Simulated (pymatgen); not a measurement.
# Diffraction lines of Gd₂Ga₈Co

Gd₂Ga₈Co (space group P4/mmm, No. 123); a = 4.219 Å and c = 11.084 Å (computed by DFT). What is shown is a simulation from the crystal structure: neutrons of 1.594 Å, from 0° to 70°, kinematic theory, the atoms at rest. Lines under 0.5 % of the strongest are left out.

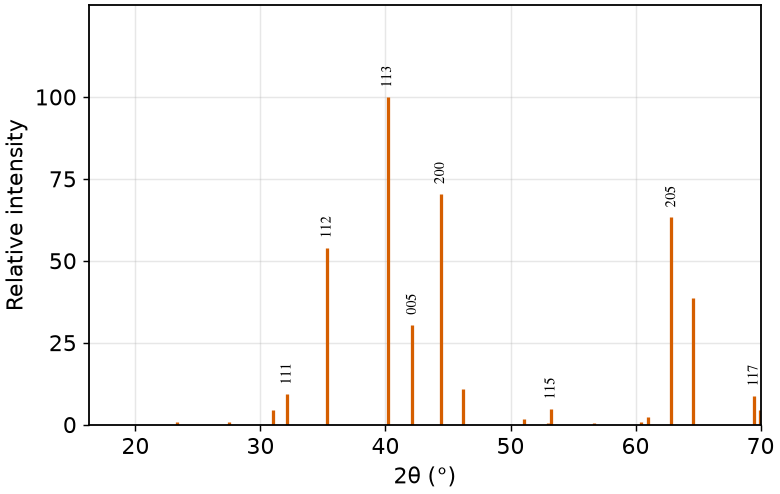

The strongest line is (113) at 2θ = 40.17°, which by Bragg's law belongs to a spacing of 2.321 Å. The next strongest, (200) at 44.40°, reaches 71 % of it. Six lines reach a fifth of the strongest: (112), (113), (005), (200), (205) and (220). The first line, (101) at 23.32°, comes from the widest-spaced planes that reflect noticeably, 3.943 Å apart.

The nine strongest lines:

| 2θ (°) | d (Å) | hkl | planes | relative intensity |
| --- | --- | --- | --- | --- |
| 32.12 | 2.881 | 111 | 8 | 9 |
| 35.33 | 2.627 | 112 | 8 | 54 |
| 40.17 | 2.321 | 113 | 8 | 100 |
| 42.14 | 2.217 | 005 | 2 | 30 |
| 44.40 | 2.109 | 200 | 4 | 71 |
| 46.23 | 2.030 | 114 | 8 | 11 |
| 62.87 | 1.528 | 205 | 8 | 63 |
| 64.60 | 1.492 | 220 | 4 | 39 |
| 69.48 | 1.399 | 117 | 8 | 9 |

Cost of the run (pymatgen, neutron powder pattern, Gd2Ga8Co): 1.2 s of wall time on 1 thread of Arm Neoverse V2, shared host.
